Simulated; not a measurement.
# MgCo3C (Pm-3m): from the cell to its phonons, part 4 of 4

Wanted: phonon frequencies of MgCo3C (Pm-3m) and what follows from them.

DFT PBEsol, scalar-relativistic, plane waves, PAW; PAW set soft_1.

So far. Step 8 (Tight relaxation): The forces vanish by symmetry and the pressure is -0.003 GPa, within the tolerances set. The cell now holds 10.36 Å³/atom. Step 9 (Modes at Γ): Before it was imposed, the acoustic sum rule was missed by 2.9e-5 eV/Å². Small misses are needed for a sound result but don't prove that mesh and cutoff are converged. The lowest optical mode is real, 166 cm⁻¹. The relaxed cell has a = 3.728 Å (conventional setting).

### 10. The dispersion (continued)

The partial phonon density of states has structure finer than the step of the table below, so its rows give means over 50 cm⁻¹, whole bins alone (the curve runs from -10 to 788 cm⁻¹). Peaks (cm⁻¹: height): C 617.0: 0.0298, 657.1: 0.0242, 687.2: 0.0253, 712.3: 0.0246, 742.4: 0.0323; Co 200.7: 0.0931, 275.9: 0.0256, 316.0: 0.0303; Mg 316.0: 0.105.

Phonopy on the run's constants, 15x15x15 mesh, Gaussian sigma 5.7 cm-1. Interpolated from a 2×2×2 q mesh, rough between the solved points. Table of partial phonon density of states by wavenumber; means over each step; values in 1/cm⁻¹/cell:

| wavenumber (cm⁻¹) | C | Co | Mg |
| --- | --- | --- | --- |
| 50 | 7.2e-5 | 0.00128 | 1.8e-4 |
| 100 | 2.8e-4 | 0.00823 | 0.00114 |
| 150 | 9.7e-4 | 0.0520 | 0.00513 |
| 200 | 0.00221 | 0.0662 | 0.00208 |
| 250 | 0.00113 | 0.0172 | 2.4e-4 |
| 300 | 3.8e-4 | 0.0174 | 0.0475 |
| 350 | 2.6e-4 | 0.0106 | 0.00375 |
| 400 | 2.6e-5 | 0.00180 | 7.5e-7 |
| 450 | 0 | 0 | 0 |
| 500 | 0 | 0 | 0 |
| 550 | 0 | 0 | 0 |
| 600 | 0.00851 | 0.00206 | 0 |
| 650 | 0.0153 | 0.00242 | 5.0e-6 |
| 700 | 0.0151 | 7.2e-4 | 7.1e-6 |
| 750 | 0.0158 | 1.0e-4 | 8.0e-6 |

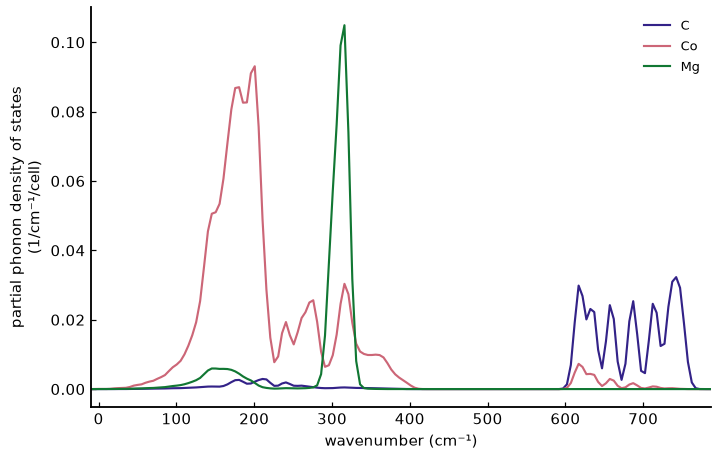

Partial phonon density of states against wavenumber.

Harmonic thermodynamic functions per atom, from the density of states. Interpolated from a 2×2×2 q mesh, rough between the solved points. Thermodynamic functions, by row:

| T (K) | F_vib (meV/atom) | S (J/mol-atom/K) | C_V (J/mol-atom/K) |
| --- | --- | --- | --- |
| 0 | 58.99 | 0 | 0 |
| 50 | 58.91 | 0.735 | 2.469 |
| 100 | 57.61 | 4.62 | 9.331 |
| 200 | 47.98 | 13.78 | 16.83 |
| 300 | 29.64 | 21.32 | 20.17 |
| 400 | 4.29 | 27.38 | 21.89 |
| 500 | -26.76 | 32.38 | 22.86 |
| 600 | -62.56 | 36.6 | 23.44 |
| 700 | -102.4 | 40.25 | 23.81 |
| 800 | -145.8 | 43.45 | 24.06 |
| 900 | -192.4 | 46.29 | 24.24 |
| 1000 | -241.7 | 48.85 | 24.37 |

Harmonic mean-square displacement, third of the trace. Interpolated from a 2×2×2 q mesh, rough between the solved points. Mean square displacements, by row:

| T (K) | Mg1 U_eq (Å²) | Co2 U_eq (Å²) | Co3 U_eq (Å²) | Co4 U_eq (Å²) | C5 U_eq (Å²) |
| --- | --- | --- | --- | --- | --- |
| 0 | 0.0026 | 0.00151 | 0.00151 | 0.00151 | 0.00254 |
| 100 | 0.00292 | 0.00188 | 0.00188 | 0.00188 | 0.00272 |
| 300 | 0.00533 | 0.00407 | 0.00407 | 0.00407 | 0.00388 |
| 600 | 0.00985 | 0.0078 | 0.0078 | 0.0078 | 0.00635 |

Symmetry leaves 4 wavevectors to solve. The lowest mode among them, the acoustic zeros apart, lies at q = (0, 0, -0.5) and is real, 136 cm⁻¹.

### 11. Another isotope, element C, natural mass 12.011 amu

An isotope changes the mass and not the force constants, so no new electronic calculation is needed; the shifts show which modes move this element.

The same force constants with the mass of C changed from 12.011 to 13.003 u (phonopy, no LO-TO term). Both lists are sorted by frequency; levels can cross, so a row need not hold one and the same mode. Modes under 3 cm⁻¹ are left out. Isotope shifts, by row, the first 40 of 57 rows:

| q | rank | natural mass (cm⁻¹) | changed mass (cm⁻¹) |
| --- | --- | --- | --- |
| 0 0 0 | 4 | 166.3 | 165.3 |
| 0 0 0 | 5 | 166.3 | 165.3 |
| 0 0 0 | 6 | 166.3 | 165.3 |
| 0 0 0 | 7 | 209.6 | 209.6 |
| 0 0 0 | 8 | 209.6 | 209.6 |
| 0 0 0 | 9 | 209.6 | 209.6 |
| 0 0 0 | 10 | 319.6 | 319.5 |
| 0 0 0 | 11 | 319.6 | 319.5 |
| 0 0 0 | 12 | 319.6 | 319.5 |
| 0 0 0 | 13 | 617.7 | 598.9 |
| 0 0 0 | 14 | 617.7 | 598.9 |
| 0 0 0 | 15 | 617.7 | 598.9 |
| 0 0 -0.5 | 1 | 136.4 | 135.6 |
| 0 0 -0.5 | 2 | 136.4 | 135.6 |
| 0 0 -0.5 | 3 | 160.4 | 160.4 |
| 0 0 -0.5 | 4 | 160.4 | 160.4 |
| 0 0 -0.5 | 5 | 181.2 | 181.2 |
| 0 0 -0.5 | 6 | 201.3 | 201.3 |
| 0 0 -0.5 | 7 | 204 | 203.4 |
| 0 0 -0.5 | 8 | 204 | 203.4 |
| 0 0 -0.5 | 9 | 295.8 | 295.8 |
| 0 0 -0.5 | 10 | 311.6 | 311.6 |
| 0 0 -0.5 | 11 | 311.6 | 311.6 |
| 0 0 -0.5 | 12 | 322 | 322 |
| 0 0 -0.5 | 13 | 614.1 | 595.2 |
| 0 0 -0.5 | 14 | 614.1 | 595.2 |
| 0 0 -0.5 | 15 | 744.8 | 715.9 |
| 0 -0.5 -0.5 | 1 | 147.9 | 147.9 |
| 0 -0.5 -0.5 | 2 | 154.8 | 154.8 |
| 0 -0.5 -0.5 | 3 | 154.8 | 154.8 |
| 0 -0.5 -0.5 | 4 | 175.3 | 173.8 |
| 0 -0.5 -0.5 | 5 | 192.4 | 192.4 |
| 0 -0.5 -0.5 | 6 | 192.4 | 192.4 |
| 0 -0.5 -0.5 | 7 | 210 | 210 |
| 0 -0.5 -0.5 | 8 | 278.9 | 278.9 |
| 0 -0.5 -0.5 | 9 | 296.4 | 296.4 |
| 0 -0.5 -0.5 | 10 | 312.2 | 312.2 |
| 0 -0.5 -0.5 | 11 | 312.2 | 312.2 |
| 0 -0.5 -0.5 | 12 | 369.1 | 369.1 |
| 0 -0.5 -0.5 | 13 | 611.7 | 592.8 |

A mode of this element alone would shift by -3.89 %. The highest zone-centre frequency without the field goes from 617.7 to 598.9 cm⁻¹ (-3.0 %). The product of the frequency ratios over all optical modes at Γ is 0.894; the product rule, (m/m′)^(3k/2) (M′/M)^(3/2) with k = 1 such atoms and M the mass of the cell, gives 0.894.

### 12. Isotope substitution, element Mg, natural mass 24.305 amu

The same for Mg, from 24.30 to 25.98 u.

A mode of this element alone would shift by -3.28 %. The highest zone-centre frequency without the field goes from 617.7 to 617.7 cm⁻¹ (+0.0 %). The product of the frequency ratios over all optical modes at Γ is 0.915; the product rule, (m/m′)^(3k/2) (M′/M)^(3/2) with k = 1 such atoms and M the mass of the cell, gives 0.915.

### 13. Outcome

```
space group after relaxation (within 0.01 Å)            : Pm-3m
volume per atom                                         : 10.4 Å³
electronic character                                    : no gap on this mesh
highest optical mode at the zone centre (no LO-TO term) : 618 cm⁻¹
lowest optical zone-centre mode                         : 166 cm⁻¹
lowest mode on the q mesh (acoustic modes at Γ apart)   : 136 cm⁻¹
highest frequency on the path or at a solved wavevector : 757 cm⁻¹
zero-point energy per atom                              : 59.0 meV
heat capacity at 300 K                                  : 20.2 J/(mol atoms K)
vibrational entropy at 300 K                            : 21.3 J/(mol atoms K)
Debye temperature (second moment)                       : 691 K
imaginary modes on the 2×2×2 q mesh                     : none
net magnetic moment of the cell as run                  : 0.984 μB
```

What this shows: The structure is a minimum as far as tested: no mode is imaginary at the 4 irreducible wavevectors of the 2×2×2 mesh, and the softest away from the acoustic zeros lies at 136 cm⁻¹. The optical modes at Γ span 166 to 618 cm⁻¹. The highest mode in this list at Γ, 617.7 cm⁻¹, is mostly motion of C (79 % of the kinetic energy). On the path and the mesh, the widest gap between branches runs from 404 to 612 cm⁻¹. The q mesh stands for a supercell only 7.5 Å across, so branches between the solved wavevectors are rough. The magnetic state is the one that the run reached from its starting moments; a lower one was not ruled out. With no gap, or one that is small against the smearing, the frequencies hang on the k mesh and the smearing, most of all near Kohn anomalies. The PAW files were made for PBE and serve the other functionals too. These are harmonic frequencies at zero temperature: anharmonic shifts, linewidths and thermal expansion are left out.

The run (DFPT phonons, PBEsol, spin-polarised, MgCo3C, 5 atoms, k-mesh 12×12×12, cutoff 420 eV, q-mesh 2×2×2) took 14 min on 4 threads of Arm Neoverse V2, shared host.

[Logs are printed without paths, hosts, clocks, repeated set-up lines and the standing remarks that a program may print on its own settings, such as how far it seeks lower states.]

[Hosts, paths, dates, database ids (printed as entryN), source tags and the programs' standing remarks are cut or masked in the printed files.]
